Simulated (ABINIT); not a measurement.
# Electron bands of LiH

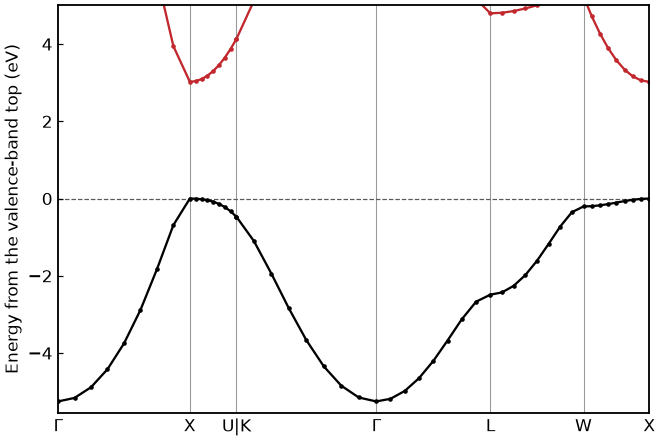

LiH (space group Fm3̄m, No. 225), with a = 4.074 Å. These bands were calculated in ABINIT with the PBE functional (a plane-wave cutoff of 898 eV). Dots are the computed points. Zero is the top of the valence band.

Both band edges lie at X on this path. The smallest gap on the path, 3.02 eV, is a vertical one to within 0.01 eV. The uppermost valence band stands alone and spans 5.3 eV. PBE as a rule gives too small a gap, so the measured one is probably larger.

| point | highest filled (eV) | lowest empty (eV) | difference (eV) |
| --- | --- | --- | --- |
| Γ | −5.25 | 15.48 | 20.73 |
| X | 0.00 | 3.02 | 3.02 |
| U | −0.47 | 4.13 | 4.61 |
| K | −0.47 | 4.13 | 4.61 |
| L | −2.49 | 4.80 | 7.28 |
| W | −0.20 | 5.24 | 5.44 |

Some of these levels lie outside the frame of the plot.

Measured cost of this study's runs, whether or not they are used above (ABINIT, PBE, LiH, 2 atoms, cutoff 33 Ha), all on 8 MPI ranks of Intel Xeon Platinum 8488C (Sapphire Rapids), shared host:

| run | k-mesh | wall time |
| --- | --- | --- |
| SCF | 8×8×8 | 2 s |
| bands | – | 1.9 s |

Each time is that of one step. Some steps read the files of earlier runs, which need not all be listed here.
